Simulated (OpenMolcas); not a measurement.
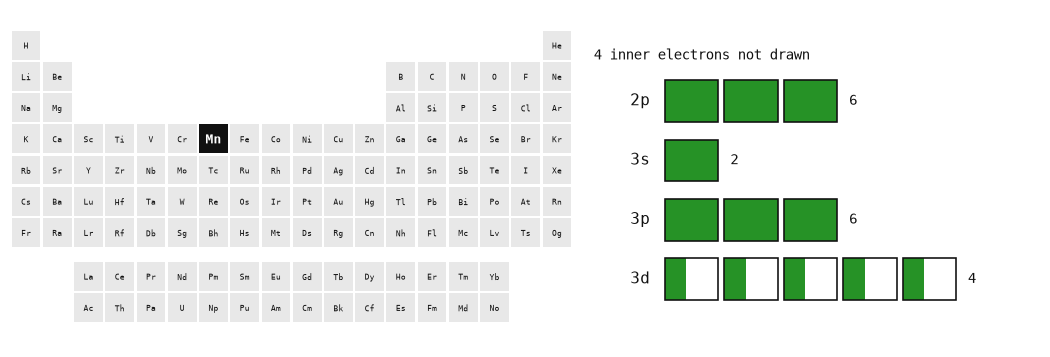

Left, the place of manganese in the periodic table; right, the outer shells of the leading configuration of the lowest level: a box for each of the 2l + 1 orbitals, shaded by the share of the shell that is filled, with the electron count at the right.

Mn³⁺: multiconfigurational calculation (part 1 of 2)

Mn³⁺, among 4 point charges of −3 e at 1.72 Å, tetrahedron (Td), whose field is part of the energies. Computed at this level: state-averaged CASSCF, active space 4 electrons in the shell 3d, basis ANO-RCC-VDZP, DKH2 scalar Hamiltonian, spin-orbit coupling by RASSI with atomic mean-field integrals (OpenMolcas).

**Results in brief**

- outcome: converged
- energy of the lowest spin-free term: −1166.51580 hartree
- energy of the lowest spin-orbit level: −1166.51700 hartree
- largest spread among components of a term: 0.0 cm⁻¹
- hardware: 1 thread of Intel Xeon @ 2.50GHz (Skylake/Cascade Lake), 12 GiB of memory available, shared host
- wall time: 43 s

**Notes**

Without dynamic correlation the splittings between terms come out too large, often by 20 to 50 %. Limits: point charges lack covalency, field too small at true ligand charges.

**The input**
```
&GATEWAY
Coord
1

Mn 0.0 0.0 0.0
Basis=ANO-RCC-VDZP
Group=NoSym
NoMove
AngMom=0.0 0.0 0.0
AMFI
XField
4 Angstrom 0
0.993042 0.993042 0.993042 -3.000000
0.993042 -0.993042 -0.993042 -3.000000
-0.993042 0.993042 -0.993042 -3.000000
-0.993042 -0.993042 0.993042 -3.000000
&SEWARD
&RASSCF
FileOrb=start.orb
Symmetry=1
Spin=5
nActEl=4 0 0
Inactive=9
Ras2=5
CIRoot=5 5 1
SDav=5
CIMx=300
Iter=120 100
PrWF=0.3
OrbListing=Nothing
MaxOrb=0
>>> COPY $Project.JobIph JOB001
&RASSCF
FileOrb=start.orb
Symmetry=1
Spin=3
nActEl=4 0 0
Inactive=9
Ras2=5
CIRoot=45 45 1
SDav=45
CIMx=300
Iter=120 100
PrWF=0.3
OrbListing=Nothing
MaxOrb=0
>>> COPY $Project.JobIph JOB002
&RASSCF
FileOrb=start.orb
Symmetry=1
Spin=1
nActEl=4 0 0
Inactive=9
Ras2=5
CIRoot=50 50 1
SDav=50
CIMx=300
Iter=120 100
PrWF=0.3
OrbListing=Nothing
MaxOrb=0
>>> COPY $Project.JobIph JOB003
&RASSI
NrOfJobIphs=3 5 45 50
1 2 3 4 5
1 2 3 4 5 6 7 8 9 10 11 12 13 14 15 16 17 18 19 20 21 22 23 24 25 26 27
28 29 30 31 32 33 34 35 36 37 38 39 40 41 42 43 44 45
1 2 3 4 5 6 7 8 9 10 11 12 13 14 15 16 17 18 19 20 21 22 23 24 25 26 27
28 29 30 31 32 33 34 35 36 37 38 39 40 41 42 43 44 45 46 47 48 49 50
IphNames
JOB001
JOB002
JOB003
EJob
SpinOrbit
DIPRint=1.0
SOCoupling=1000.0
Subsets=2
Property=9
'ANGMOM' 1 'ANGMOM' 2 'ANGMOM' 3 'MLTPL  1' 1 'MLTPL  1' 2 'MLTPL  1' 3
'AMFI' 1 'AMFI' 2 'AMFI' 3
SOProperty=3
'ANGMOM' 1 'ANGMOM' 2 'ANGMOM' 3
```

The file start.orb holds starting orbitals from an earlier step. A driver script formed the levels outside the program, from RASSI's spin-orbit matrix and the active-space energies, averaged over the components of each term or state.

Launched with:
```bash
OMP_NUM_THREADS=1 MOLCAS_MEM=1689 MOLCAS_PROJECT=a pymolcas a.inp > a.log  # once for each step of the input, in one work folder
```

**The program's output (extracts)**
```
--- SEWARD ---
Basis set label: MN.ANO-RCC...5S4P2D1F.

      Electronic valence basis set:
      ------------------
      Associated Effective Charge  25.000000 au
      Associated Actual Charge     25.000000 au
      Nuclear Model: Point charge

      Shell  nPrim  nBasis  Cartesian Spherical Contaminant
         s      21       5        X
         p      15       4        X
         d      10       2                 X
         f       6       1                 X
                  Relativistic Douglas-Kroll-Hess integrals:
                    - DKH order of Hamiltonian: 2
                    - DKH order of Properties : 0
                  Atomic mean-field integrals
--- RASSCF ---
Wave function specifications:
      -----------------------------

      Number of closed shell electrons          18
      Number of electrons in active shells       4
      Max number of holes in RAS1 space          0
      Max nr of electrons in RAS3 space          0
      Number of inactive orbitals                9
      Number of active orbitals                  5
      Number of secondary orbitals              20
      Spin quantum number                      2.0
      State symmetry                             1
Orbital specifications:
      -----------------------

      Symmetry species                           1
                                                 a
      Frozen orbitals                            0
      Inactive orbitals                          9
      Active orbitals                            5
      RAS1 orbitals                              0
      RAS2 orbitals                              5
      RAS3 orbitals                              0
      Secondary orbitals                        20
      Deleted orbitals                           0
      Number of basis functions                 34
      Number of CSFs                             5
      Number of root(s) required                 5
      Iter CI   SX   CI       RASSCF       Energy    max ROT     max BLB   max BLB  Level Ln srch  Step   QN
          iter iter root      energy       change     param      element    value   shift minimum  type update
 Nr of preliminary CI iterations:   1
      Total energies have been shifted. Add                -1000.00 au
        1   1    8    0  -166.32220050    0.00E+00  -1.38E-01*   7  20 1 -3.34E-01*  0.43   0.00    SX    NO
        2   1    7    0  -166.49503872   -1.73E-01*  4.37E-02    8  21 1  1.56E-01*  0.64   0.00    SX    NO
        3   1    7    0  -166.50816332   -1.31E-02* -1.24E-02    7  20 1 -1.96E-02*  0.58   0.00    SX    NO
        4   1    6    0  -166.50940876   -1.25E-03*  6.85E-03    9  22 1  7.48E-03*  0.59   0.00    SX    NO
        5   1    6    0  -166.50958472   -1.76E-04* -4.49E-03    9  22 1 -2.36E-03*  0.58   1.35    QN   YES
        6   1    6    0  -166.50962440   -3.97E-05* -2.69E-04    9  22 1 -8.53E-04*  0.58   1.07    QN   YES
        7   1    5    0  -166.50962517   -7.72E-07* -1.18E-04    9  22 1 -1.79E-04*  0.58   1.29    QN   YES
        8   1    5    0  -166.50962524   -6.92E-08* -7.33E-06    9  10 1 -1.36E-05   0.58   1.06    QN   YES
        9   1    4    0  -166.50962524   -9.12E-10  -1.80E-06    9  22 1  4.96E-06   0.58   1.19    QN   YES
      Convergence after  9 iterations
       10   1    4    0  -166.50962524   -5.30E-11  -1.80E-06    9  10 1 -1.17E-06   0.58   1.19    QN   YES
      Natural orbitals and occupation numbers for root  1
      sym 1:   0.000000   1.000000   1.000000   1.000000   1.000000
      Natural orbitals and occupation numbers for root  2
      sym 1:   1.000000   0.000000   1.000000   1.000000   1.000000
      Natural orbitals and occupation numbers for root  3
      sym 1:   1.000000   1.000000   1.000000   0.000000   1.000000
::    RASSCF root number  1 Total energy:  -1166.51579788
::    RASSCF root number  2 Total energy:  -1166.51579788
::    RASSCF root number  3 Total energy:  -1166.51579788
::    RASSCF root number  4 Total energy:  -1166.50036629
::    RASSCF root number  5 Total energy:  -1166.50036629
--- RASSCF ---
Wave function specifications:
      -----------------------------

      Number of closed shell electrons          18
      Number of electrons in active shells       4
      Max number of holes in RAS1 space          0
      Max nr of electrons in RAS3 space          0
      Number of inactive orbitals                9
      Number of active orbitals                  5
      Number of secondary orbitals              20
      Spin quantum number                      1.0
      State symmetry                             1
Orbital specifications:
      -----------------------

      Symmetry species                           1
                                                 a
      Frozen orbitals                            0
      Inactive orbitals                          9
      Active orbitals                            5
      RAS1 orbitals                              0
      RAS2 orbitals                              5
      RAS3 orbitals                              0
      Secondary orbitals                        20
      Deleted orbitals                           0
      Number of basis functions                 34
      Number of CSFs                            45
      Number of root(s) required                45
      Iter CI   SX   CI       RASSCF       Energy    max ROT     max BLB   max BLB  Level Ln srch  Step   QN
          iter iter root      energy       change     param      element    value   shift minimum  type update
 Nr of preliminary CI iterations:   1
      Total energies have been shifted. Add                -1000.00 au
        1   1    7    0  -166.35058786    0.00E+00  -1.44E-02   12  25 1 -1.84E-02*  0.58   0.00    SX    NO
        2   1    7    0  -166.35219292   -1.61E-03*  2.93E-03    9  22 1 -1.80E-02*  0.56   0.00    SX    NO
        3   1    6    0  -166.35237948   -1.87E-04*  2.09E-03   13  26 1 -1.43E-03*  0.56   0.00    SX    NO
        4   1    6    0  -166.35240733   -2.79E-05*  8.15E-04    9  22 1 -1.87E-03*  0.56   0.00    SX    NO
        5   1    5    0  -166.35241241   -5.08E-06*  5.08E-04   13  18 1  3.00E-04*  0.56   1.62    LS   YES
        6   1    6    0  -166.35241329   -8.80E-07* -3.34E-04    9  22 1  7.24E-04*  0.56   1.00    QN   YES
        7   1    5    0  -166.35241375   -4.62E-07* -5.97E-05   12  25 1  8.73E-05   0.56   0.93    QN   YES
        8   1    4    0  -166.35241377   -1.83E-08* -2.66E-05   12  25 1  2.41E-05   0.56   1.35    QN   YES
        9   1    4    0  -166.35241377   -1.87E-09  -9.22E-07    9  19 1 -1.51E-06   0.56   1.03    QN   YES
      Convergence after  9 iterations
       10   1    4    0  -166.35241377   -8.64E-12  -9.22E-07   13  26 1 -2.50E-07   0.56   1.03    QN   YES
      Natural orbitals and occupation numbers for root  1
      sym 1:   0.195999   0.206192   1.765944   0.865377   0.966488
      Natural orbitals and occupation numbers for root  2
      sym 1:   1.006271   0.236495   1.728062   0.834435   0.194737
      Natural orbitals and occupation numbers for root  3
      sym 1:   0.995789   0.228986   1.738019   0.194493   0.842713
::    RASSCF root number  1 Total energy:  -1166.41944243
::    RASSCF root number  2 Total energy:  -1166.41944243
::    RASSCF root number  3 Total energy:  -1166.41944243
::    RASSCF root number  4 Total energy:  -1166.41349750
::    RASSCF root number  5 Total energy:  -1166.41349750
::    RASSCF root number  6 Total energy:  -1166.41349750
::    RASSCF root number  7 Total energy:  -1166.40703366
::    RASSCF root number  8 Total energy:  -1166.40703366
::    RASSCF root number  9 Total energy:  -1166.40703366
::    RASSCF root number 10 Total energy:  -1166.40217909
::    RASSCF root number 11 Total energy:  -1166.40217909
::    RASSCF root number 12 Total energy:  -1166.39532928
::    RASSCF root number 13 Total energy:  -1166.39532928
::    RASSCF root number 14 Total energy:  -1166.39532928
::    RASSCF root number 15 Total energy:  -1166.39334100
::    RASSCF root number 16 Total energy:  -1166.39334100
::    RASSCF root number 17 Total energy:  -1166.39334100
::    RASSCF root number 18 Total energy:  -1166.38643587
::    RASSCF root number 19 Total energy:  -1166.38643587
::    RASSCF root number 20 Total energy:  -1166.38643587
::    RASSCF root number 21 Total energy:  -1166.38403869
::    RASSCF root number 22 Total energy:  -1166.38403869
::    RASSCF root number 23 Total energy:  -1166.38403869
::    RASSCF root number 24 Total energy:  -1166.38401923
::    RASSCF root number 25 Total energy:  -1166.37888769
::    RASSCF root number 26 Total energy:  -1166.37888769
::    RASSCF root number 27 Total energy:  -1166.36947245
::    RASSCF root number 28 Total energy:  -1166.36917072
::    RASSCF root number 29 Total energy:  -1166.36917072
::    RASSCF root number 30 Total energy:  -1166.36917072
--- RASSCF ---
Wave function specifications:
      -----------------------------

      Number of closed shell electrons          18
      Number of electrons in active shells       4
      Max number of holes in RAS1 space          0
      Max nr of electrons in RAS3 space          0
      Number of inactive orbitals                9
      Number of active orbitals                  5
      Number of secondary orbitals              20
      Spin quantum number                      0.0
      State symmetry                             1
Orbital specifications:
      -----------------------

      Symmetry species                           1
                                                 a
      Frozen orbitals                            0
      Inactive orbitals                          9
      Active orbitals                            5
      RAS1 orbitals                              0
      RAS2 orbitals                              5
      RAS3 orbitals                              0
      Secondary orbitals                        20
      Deleted orbitals                           0
      Number of basis functions                 34
      Number of CSFs                            50
      Number of root(s) required                50
      Iter CI   SX   CI       RASSCF       Energy    max ROT     max BLB   max BLB  Level Ln srch  Step   QN
          iter iter root      energy       change     param      element    value   shift minimum  type update
 Nr of preliminary CI iterations:   1
      Total energies have been shifted. Add                -1000.00 au
        1   1    6    0  -166.27472982    0.00E+00  -6.97E-03   12  25 1 -8.91E-03*  0.56   0.00    SX    NO
        2   1    7    0  -166.27513754   -4.08E-04*  1.39E-03    7  21 1  8.81E-03*  0.55   0.00    SX    NO
        3   1    6    0  -166.27518670   -4.92E-05*  1.06E-03    3  21 1 -7.32E-04*  0.55   0.00    SX    NO
        4   1    6    0  -166.27519428   -7.58E-06*  4.06E-04    7  21 1  9.44E-04*  0.55   0.00    SX    NO
        5   1    5    0  -166.27519571   -1.43E-06*  2.38E-04   13  18 1  1.56E-04*  0.55   1.59    LS   YES
        6   1    6    0  -166.27519594   -2.27E-07* -2.00E-04    7  21 1 -3.80E-04*  0.55   1.00    QN   YES
        7   1    5    0  -166.27519611   -1.67E-07* -2.78E-05   12  25 1  4.02E-05   0.55   0.94    QN   YES
        8   1    4    0  -166.27519611   -4.51E-09   1.22E-05   12  25 1  1.10E-05   0.55   1.36    QN   YES
      Convergence after  8 iterations
        9   1    4    0  -166.27519611   -4.60E-10   1.22E-05    7  18 1  6.50E-07   0.55   1.36    QN   YES
      Natural orbitals and occupation numbers for root  1
      sym 1:   0.097223   0.097223   1.854166   1.854166   0.097223
      Natural orbitals and occupation numbers for root  2
      sym 1:   1.217227   0.300617   1.648317   0.069694   0.764145
      Natural orbitals and occupation numbers for root  3
      sym 1:   0.170190   0.067323   1.770978   0.896965   1.094544
::    RASSCF root number  1 Total energy:  -1166.38203905
::    RASSCF root number  2 Total energy:  -1166.37196690
::    RASSCF root number  3 Total energy:  -1166.37196690
::    RASSCF root number  4 Total energy:  -1166.37196690
::    RASSCF root number  5 Total energy:  -1166.36227686
::    RASSCF root number  6 Total energy:  -1166.36227686
::    RASSCF root number  7 Total energy:  -1166.36227686
::    RASSCF root number  8 Total energy:  -1166.35541735
::    RASSCF root number  9 Total energy:  -1166.35541735
::    RASSCF root number 10 Total energy:  -1166.35175990
::    RASSCF root number 11 Total energy:  -1166.34902776
::    RASSCF root number 12 Total energy:  -1166.34881786
::    RASSCF root number 13 Total energy:  -1166.34881786
::    RASSCF root number 14 Total energy:  -1166.34881786
::    RASSCF root number 15 Total energy:  -1166.34614433
::    RASSCF root number 16 Total energy:  -1166.34614433
::    RASSCF root number 17 Total energy:  -1166.34614433
::    RASSCF root number 18 Total energy:  -1166.33907339
::    RASSCF root number 19 Total energy:  -1166.33907339
::    RASSCF root number 20 Total energy:  -1166.33278681
::    RASSCF root number 21 Total energy:  -1166.33278681
::    RASSCF root number 22 Total energy:  -1166.33278681
::    RASSCF root number 23 Total energy:  -1166.31374538
::    RASSCF root number 24 Total energy:  -1166.31359298
::    RASSCF root number 25 Total energy:  -1166.31359298
::    RASSCF root number 26 Total energy:  -1166.31359298
::    RASSCF root number 27 Total energy:  -1166.29954437
::    RASSCF root number 28 Total energy:  -1166.29954437
::    RASSCF root number 29 Total energy:  -1166.28028275
::    RASSCF root number 30 Total energy:  -1166.27550750
```

(Continued in part 2.)
